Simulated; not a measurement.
## Single-point calculation of SbH$_{3}$

- system: SbH$_{3}$
- method: RKS r2SCAN-D4/def2-TZVPPD

The input adds 2 ghost centres (basis functions without nuclei or electrons, not drawn) at the places of a partner molecule, so the energy is that in the basis of the pair. The geometry: rigid move from PBE0-D4/def2-TZVP.

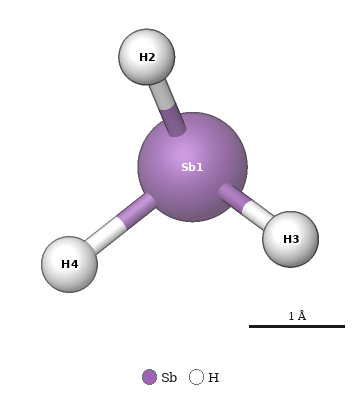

Figure 1. The structure (ball-and-stick view, seen at a tilt; atoms are numbered from 1 in the order of the input). Sticks mark near contacts. Bond lengths as drawn: H–Sb 1.71 Å.

## Results in brief

| quantity | value |
| --- | --- |
| outcome | converged |
| total energy | −6588.4271 eV |
| mean-field energy | −6588.4181 eV |
| dispersion energy | −0.0089 eV |
| SCF solution under orbital rotations | stable |
| hardware | 4 threads of Arm Neoverse N1, 77 GiB of memory available, shared host |
| wall time | 2.9 s (CPU time 9.3 s) |
| peak memory | 0.4 GiB |

## Input
```yaml
crystal:
  periodic: [false, false, false]
  atoms:
    - {symbol: Sb, position_ang: [0.203001, 0.795844, 0.739328]}
    - {symbol: H, position_ang: [0.378760, 0.074517, 2.280400]}
    - {symbol: H, position_ang: [1.237139, -0.366287, 0.035213]}
    - {symbol: H, position_ang: [-1.171534, -0.162302, 0.407532]}
basis:
  gaussian:
    orbitals: "def2-TZVPPD.json"
    ghost_atoms:
      - {symbol: Br, position_ang: [-0.398629, 0.404991, -2.784044]}
      - {symbol: H, position_ang: [-0.540928, -0.901092, -2.241920]}
hamiltonian: {xc: r2scan, dispersion: d4}
```

Run as:
```bash
dft run in.yaml --threads 4 --pin off --events-out ev --progress --plain --max-ram 9574MiB
```

## Output
```
Functional definition: r2SCAN
  name "r2SCAN"
  cite "Furness, Kaplan, Ning, Perdew & Sun, J. Phys. Chem. Lett. 11, 8208 (2020) doi:10.1021/acs.jpclett.0c02405"
  cite "Furness, Kaplan, Ning, Perdew & Sun, J. Phys. Chem. Lett. 11, 9248 (2020) doi:10.1021/acs.jpclett.0c03077"
  parent r2scan
  parameter k0 = 0.174
  parameter k1 = 0.065
  parameter a1 = 4.9479
  exchange = r2scan_x(k0 = k0, k1 = k1, a1 = a1)
  correlation = r2scan_c
1056 factors; their error is unknown
mean field evaluation 1: about -6588.0178 eV, gradient 1.1e1 eV
mean field evaluation 2: about -6588.1073 eV, gradient 1.1e1 eV
mean field evaluation 4: about -6588.4272 eV, gradient 5.8e-1 eV
mean field evaluation 8: about -6588.4181 eV, gradient 1.0e-2 eV
mean field -6588.41813364 eV, -242.1199006211 hartree, gradient 3.1e-5 eV, S^2 0.000000; 0 other end points of the search recorded, 0 dependent functions left out
reference -6588.41814725 eV, -242.1199011213 hartree; 13, 13 occupied and 168, 168 virtual orbitals, 1056 factors
Total energy: -6588.42706223 eV, -242.1202287408 hartree
```
